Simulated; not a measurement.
# How the atoms sit in K

K in the cubic space group Fm3̄m, a = 6.579 Å. The picture shows the structure after relaxing cell and atoms with PBEsol.

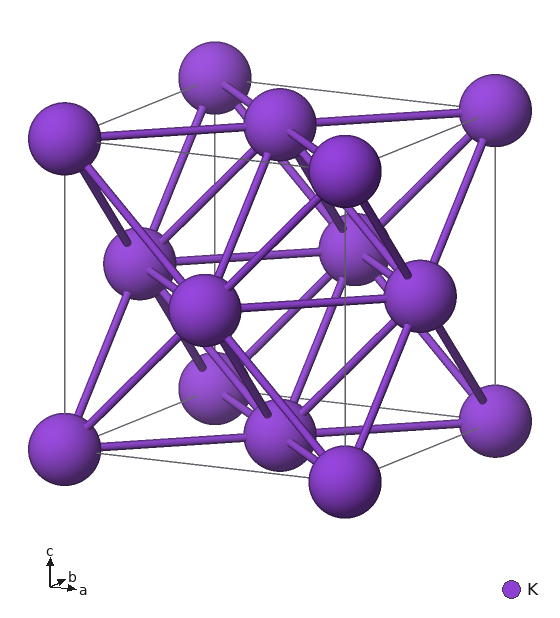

The frame is the conventional cell.

Each K has twelve K neighbours, 4.65 Å away, at the corners of a regular cuboctahedron.

With 4 formula units in a cell of 284.8 Å³ the density is 0.91 g/cm³. K normally takes another structure (Im3̄m).

The underlying crystal structure is not the ambient form of K, or its cell was measured under non-ambient conditions.

Measured cost: 3.5 s on 4 threads of Arm Neoverse V2, shared host (cell relaxation, PBEsol, K, 1 atom, k-mesh 12×12×12, cutoff 420 eV).
